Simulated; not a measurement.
**H₇InN₂Si: a spread of methods and bases**

Aim: run H₇InN₂Si under a spread of inputs, and see what each costs and gives.

Method: the settings change from run to run; program: unnamed code, Gaussian basis.

**1. The geometry**

The structure was relaxed beforehand with PBE0-D4 in a triple-zeta def2 set. In takes a core potential in def2 sets; no spin-orbit term is included.

SMILES `N[SiH2][NH][InH2]`, 11 atoms, charge 0, spin multiplicity 1.

Atoms are counted from 1 here; the program's logs count them from 0.

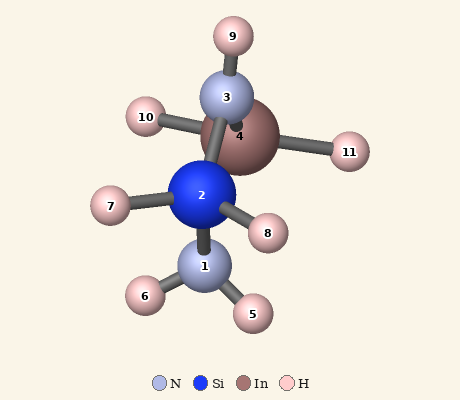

The geometry (nitrogen light blue, silicon blue, indium brown, hydrogen pink); atoms are numbered from 1 in the order of the file.

**2. revPBE0/def2-SVPD**

Set apart from the defaults: charge +1, multiplicity 2.

Contents of in.yaml:

```yaml
crystal:
  periodic: [false, false, false]
  atoms:
    - {symbol: N, position_ang: [-0.967082, 0.524682, -0.495817]}
    - {symbol: Si, position_ang: [0.511363, 1.148518, 0.325853]}
    - {symbol: N, position_ang: [1.219736, -0.328725, 0.651350]}
    - {symbol: In, position_ang: [-0.169713, -1.707380, -0.170985]}
    - {symbol: H, position_ang: [-1.840820, 0.724310, -0.024806]}
    - {symbol: H, position_ang: [-1.069921, 0.795099, -1.466063]}
    - {symbol: H, position_ang: [1.184608, 2.067053, -0.640506]}
    - {symbol: H, position_ang: [0.050776, 1.987128, 1.472646]}
    - {symbol: H, position_ang: [2.092773, -0.496623, 1.118989]}
    - {symbol: H, position_ang: [0.230555, -2.290235, -1.742953]}
    - {symbol: H, position_ang: [-1.242294, -2.423827, 0.972273]}
basis:
  gaussian: {orbitals: def2-SVPD}
total_charge: 1
magnetization: {spin_polarized: true, initial_magnetization: 1}
hamiltonian: {xc: {name: revPBE0}}
output: {forces: true}
```

Run with:

```console
dft run in.yaml --threads 2 --pin off --events-out ev --progress --plain --max-ram 4352MiB
```

What it wrote (excerpt; [...] marks lines left out):

```text
Functional definition: revPBE0
  name "revPBE0"
  cite "Zhang & Yang, Phys. Rev. Lett. 80, 890 (1998) doi:10.1103/PhysRevLett.80.890"
  cite "Adamo & Barone, J. Chem. Phys. 110, 6158 (1999) doi:10.1063/1.478522"
  cite "Perdew, Burke & Ernzerhof, Phys. Rev. Lett. 77, 3865 (1996) doi:10.1103/PhysRevLett.77.3865"
[...]
1597 factors; integrals over basis functions are off by at most 1.1e-3 eV
[...]
mean field -16131.88485220 eV, -592.8358337339 hartree, gradient 4.5e-5 eV, S^2 0.759978; 0 other end points of the search recorded, 0 dependent functions left out
[...]
reference -16131.88490632 eV, -592.8358357230 hartree; 28, 27 occupied and 124, 125 virtual orbitals, 1597 factors
Total energy: -16131.88490632 eV, -592.8358357230 hartree
Atom 0 at    -0.967082     0.524682    -0.495817 Å, force     0.409856    -0.264452     0.210370 eV/Å
Atom 1 at     0.511363     1.148518     0.325853 Å, force    -1.870315     3.398802    -0.866088 eV/Å
Atom 2 at     1.219736    -0.328725     0.651350 Å, force     1.327404    -1.582521     0.644573 eV/Å
Atom 3 at    -0.169713    -1.707380    -0.170985 Å, force    -1.082781    -1.023439    -0.629240 eV/Å
Atom 4 at    -1.840820     0.724310    -0.024806 Å, force    -0.278004     0.034966     0.110222 eV/Å
Atom 5 at    -1.069921     0.795099    -1.466063 Å, force    -0.063121     0.052669    -0.288860 eV/Å
Atom 6 at     1.184608     2.067053    -0.640506 Å, force     0.366421    -0.319864     0.033623 eV/Å
Atom 7 at     0.050776     1.987128     1.472646 Å, force     0.235555    -0.327219     0.264060 eV/Å
Atom 8 at     2.092773    -0.496623     1.118989 Å, force     0.647474    -0.114659     0.349334 eV/Å
Atom 9 at     0.230555    -2.290235    -1.742953 Å, force     0.151831     0.072423     0.092676 eV/Å
Atom 10 at    -1.242294    -2.423827     0.972273 Å, force     0.155680     0.073294     0.079329 eV/Å
Dipole moment:     0.203555     0.741047     0.145499 e Å
```

It took 9 s on 2 threads of Arm Neoverse V2, shared host; peak memory 0.57 GiB.

Largest force 3.975 eV/Å, ⟨S²⟩ 0.760.

**3. B3LYP/def2-mTZVP**

Set apart from the defaults: D3(BJ) with three-body dispersion, high accuracy, the search for lower states set to light.

Changes to in.yaml since step 2:

```diff
@@ -15,6 +15,6 @@
 basis:
-  gaussian: {orbitals: def2-SVPD}
-total_charge: 1
-magnetization: {spin_polarized: true, initial_magnetization: 1}
-hamiltonian: {xc: {name: revPBE0}}
+  gaussian: {orbitals: def2-mTZVP}
+hamiltonian: {xc: {name: B3LYP}, dispersion: d3bjatm}
+accuracy: high
+scf: {lower_state_search: light}
 output: {forces: true}
```

The command is unchanged.

What it wrote (excerpt; [...] marks lines left out):

```text
Functional definition: B3LYP
  name "B3LYP"
  cite "Stephens, Devlin, Chabalowski & Frisch, J. Phys. Chem. 98, 11623 (1994) doi:10.1021/j100096a001"
  cite "Becke, Phys. Rev. A 38, 3098 (1988) doi:10.1103/PhysRevA.38.3098"
  cite "Lee, Yang & Parr, Phys. Rev. B 37, 785 (1988) doi:10.1103/PhysRevB.37.785"
  cite "Vosko, Wilk & Nusair, Can. J. Phys. 58, 1200 (1980) doi:10.1139/p80-159"
[...]
2522 factors; integrals over basis functions are off by at most 4.0e-9 eV
[...]
mean field -16150.23766797 eV, -593.5102872736 hartree, gradient 2.1e-8 eV, S^2 0.000000; 0 other end points of the search recorded, 0 dependent functions left out
[...]
reference -16150.23771843 eV, -593.5102891279 hartree; 28, 28 occupied and 89, 89 virtual orbitals, 2522 factors
Total energy: -16150.71417868 eV, -593.5277987194 hartree
Atom 0 at    -0.967082     0.524682    -0.495817 Å, force    -0.064966    -0.036488    -0.036751 eV/Å
Atom 1 at     0.511363     1.148518     0.325853 Å, force     0.179222     0.576472     0.119930 eV/Å
Atom 2 at     1.219736    -0.328725     0.651350 Å, force     0.171977    -0.019839     0.093566 eV/Å
Atom 3 at    -0.169713    -1.707380    -0.170985 Å, force    -0.116901    -0.365603    -0.080629 eV/Å
Atom 4 at    -1.840820     0.724310    -0.024806 Å, force    -0.140311     0.032571     0.024585 eV/Å
Atom 5 at    -1.069921     0.795099    -1.466063 Å, force    -0.058637     0.039652    -0.127869 eV/Å
Atom 6 at     1.184608     2.067053    -0.640506 Å, force    -0.044886    -0.021011     0.033706 eV/Å
Atom 7 at     0.050776     1.987128     1.472646 Å, force     0.004253    -0.017717    -0.056831 eV/Å
Atom 8 at     2.092773    -0.496623     1.118989 Å, force     0.150350    -0.053343     0.080147 eV/Å
Atom 9 at     0.230555    -2.290235    -1.742953 Å, force     0.023289    -0.061523    -0.141725 eV/Å
Atom 10 at    -1.242294    -2.423827     0.972273 Å, force    -0.103391    -0.073172     0.091870 eV/Å
Dipole moment:    -0.233342     0.325333    -0.108805 e Å
```

Wall time 11 s (2 threads of Arm Neoverse V2, shared host); peak memory 0.52 GiB.

Largest force 0.615 eV/Å, dipole 1.99 D.

**4. MP2/def2-TZVP**

Set apart from the defaults: atoms shaken by 0.03 Å, relativity set to scalar, correlated electrons set to all, high accuracy.

Contents of in.yaml:

```yaml
crystal:
  periodic: [false, false, false]
  atoms:
    - {symbol: N, position_ang: [-1.018308, 0.546497, -0.483627]}
    - {symbol: Si, position_ang: [0.498900, 1.151657, 0.298846]}
    - {symbol: N, position_ang: [1.246514, -0.369594, 0.688524]}
    - {symbol: In, position_ang: [-0.180356, -1.713744, -0.181255]}
    - {symbol: H, position_ang: [-1.832056, 0.715550, -0.018663]}
    - {symbol: H, position_ang: [-1.060179, 0.822409, -1.481702]}
    - {symbol: H, position_ang: [1.206172, 2.009904, -0.660381]}
    - {symbol: H, position_ang: [0.044027, 2.029827, 1.441724]}
    - {symbol: H, position_ang: [2.144135, -0.518323, 1.142881]}
    - {symbol: H, position_ang: [0.204643, -2.250664, -1.743819]}
    - {symbol: H, position_ang: [-1.194887, -2.412188, 1.000589]}
basis:
  gaussian: {orbitals: def2-TZVP}
hamiltonian: {xc: {name: HF}, pseudopotentials: {relativity: scalar}}
correlation: {method: mp2, electrons: all}
accuracy: high
```

Same command.

What it wrote:

```text
Functional definition: HF
  name "HF"
  cite "Fock, Z. Phys. 61, 126 (1930) doi:10.1007/BF01340294"
  parent pbe
  exchange = exact_x
  correlation = 0
3736 factors; integrals over basis functions are off by at most 3.8e-9 eV
mean field evaluation 1: about -16098.4450 eV, gradient 5.0e1 eV
mean field evaluation 2: about -16098.5554 eV, gradient 5.1e1 eV
mean field evaluation 4: about -16104.0527 eV, gradient 4.3e0 eV
mean field evaluation 8: about -16104.1194 eV, gradient 2.9e-4 eV
mean field -16104.11937173 eV, -591.8154711470 hartree, gradient 9.2e-8 eV, S^2 0.000000; 0 other end points of the search recorded, 0 dependent functions left out
reference -16104.11937173 eV, -591.8154711470 hartree; 28, 28 occupied and 163, 163 virtual orbitals, 3736 factors
second order -28.31117971 eV of doubles, -0.00000000 eV of singles
Total energy: -16132.43055144 eV, -592.8558878112 hartree
Relativity: scalar
```

It took 14 s on 2 threads of Arm Neoverse V2, shared host; peak memory 1.1 GiB.

**5. BCCD(T)/def2-mTZVP**

Set apart from the defaults: atoms shaken by 0.15 Å, finite nuclei, correlated electrons set to all, the search for lower states set to full.

Contents of in.yaml:

```yaml
crystal:
  periodic: [false, false, false]
  atoms:
    - {symbol: N, position_ang: [-0.981664, 0.399625, -0.492040]}
    - {symbol: Si, position_ang: [0.419658, 1.051972, 0.295905]}
    - {symbol: N, position_ang: [1.529257, -0.332614, 0.798275]}
    - {symbol: In, position_ang: [-0.058320, -1.806682, -0.231642]}
    - {symbol: H, position_ang: [-1.559688, 0.788997, 0.105383]}
    - {symbol: H, position_ang: [-0.828700, 0.823978, -1.483932]}
    - {symbol: H, position_ang: [1.556049, 2.032475, -0.484202]}
    - {symbol: H, position_ang: [-0.079418, 1.847041, 1.521183]}
    - {symbol: H, position_ang: [1.923516, -0.447611, 1.075386]}
    - {symbol: H, position_ang: [0.199559, -2.128087, -1.945932]}
    - {symbol: H, position_ang: [-1.395564, -2.639687, 1.269715]}
basis:
  gaussian: {orbitals: def2-mTZVP, nuclear_model: gaussian}
hamiltonian: {xc: {name: HF}}
correlation: {method: bccd_t, electrons: all}
scf: {lower_state_search: full}
```

The command is unchanged.

What it wrote (excerpt; [...] marks lines left out):

```text
Functional definition: HF
  name "HF"
  cite "Fock, Z. Phys. 61, 126 (1930) doi:10.1007/BF01340294"
  parent pbe
[...]
1181 factors; integrals over basis functions are off by at most 9.8e-4 eV
[...]
mean field -16059.54573868 eV, -590.1774203456 hartree, gradient 3.7e-6 eV, S^2 0.000000; 0 other end points of the search recorded, 0 dependent functions left out
reference -16059.54573868 eV, -590.1774203456 hartree; 28, 28 occupied and 89, 89 virtual orbitals, 1181 factors
second order -18.01110251 eV of doubles, -0.00000000 eV of singles
cycle   1  -18.43169321 eV  change   -4.2e-1 eV  update   1.2e-1
[...]
cycle  10  -19.15694753 eV  change   -2.6e-5 eV  update   2.6e-5
perturbative correction -0.70657278 eV, -0.0259660707 hartree
Total energy: -16079.40925899 eV, -590.9073912529 hartree
```

Wall time 65 s (2 threads of Arm Neoverse V2, shared host); peak memory 1.3 GiB.

**6. r2SCAN0/ANO-RCC-VTZP**

Set apart from the defaults: charge +1, multiplicity 2, atoms shaken by 0.03 Å, a grid of angular degree 23, D3(BJ) with three-body dispersion.

Contents of in.yaml:

```yaml
crystal:
  periodic: [false, false, false]
  atoms:
    - {symbol: N, position_ang: [-0.968530, 0.481786, -0.562108]}
    - {symbol: Si, position_ang: [0.491046, 1.159293, 0.317650]}
    - {symbol: N, position_ang: [1.222519, -0.360194, 0.665308]}
    - {symbol: In, position_ang: [-0.129322, -1.693472, -0.171377]}
    - {symbol: H, position_ang: [-1.810954, 0.778370, -0.037229]}
    - {symbol: H, position_ang: [-0.980654, 0.798239, -1.446288]}
    - {symbol: H, position_ang: [1.214757, 2.076627, -0.640245]}
    - {symbol: H, position_ang: [0.080259, 2.049246, 1.432461]}
    - {symbol: H, position_ang: [2.067069, -0.483506, 1.142038]}
    - {symbol: H, position_ang: [0.226764, -2.300765, -1.736194]}
    - {symbol: H, position_ang: [-1.237082, -2.396002, 1.021348]}
basis:
  gaussian: {orbitals: ANO-RCC-VTZP, final_grid: {core_spheres: 8, valence_spheres: 7, degree: 23}}
total_charge: 1
magnetization: {spin_polarized: true, initial_magnetization: 1}
hamiltonian: {xc: {name: r2SCAN0}, dispersion: d3bjatm}
```

The command is unchanged.

What it wrote (excerpt; [...] marks lines left out):

```text
Functional definition: r2SCAN0
  name "r2SCAN0"
  cite "Bursch, Neugebauer, Ehlert & Grimme, J. Chem. Phys. 156, 134105 (2022) doi:10.1063/5.0086040"
  cite "Furness, Kaplan, Ning, Perdew & Sun, J. Phys. Chem. Lett. 11, 8208 (2020) doi:10.1021/acs.jpclett.0c02405"
  cite "Furness, Kaplan, Ning, Perdew & Sun, J. Phys. Chem. Lett. 11, 9248 (2020) doi:10.1021/acs.jpclett.0c03077"
  parent r2scan
[...]
2009 factors; their error is unknown
[...]
mean field -171008.99385897 eV, -6284.4646102578 hartree, gradient 2.8e-5 eV, S^2 0.765432; 0 other end points of the search recorded, 0 dependent functions left out
reference -171008.99388163 eV, -6284.4646110908 hartree; 42, 41 occupied and 218, 219 virtual orbitals, 2009 factors
Total energy: -171009.07948732 eV, -6284.4677570417 hartree
Relativity: scalar
```

Wall time 46 s (2 threads of Arm Neoverse V2, shared host); peak memory 0.94 GiB.

⟨S²⟩ 0.765.

[end of part 1 of 2]
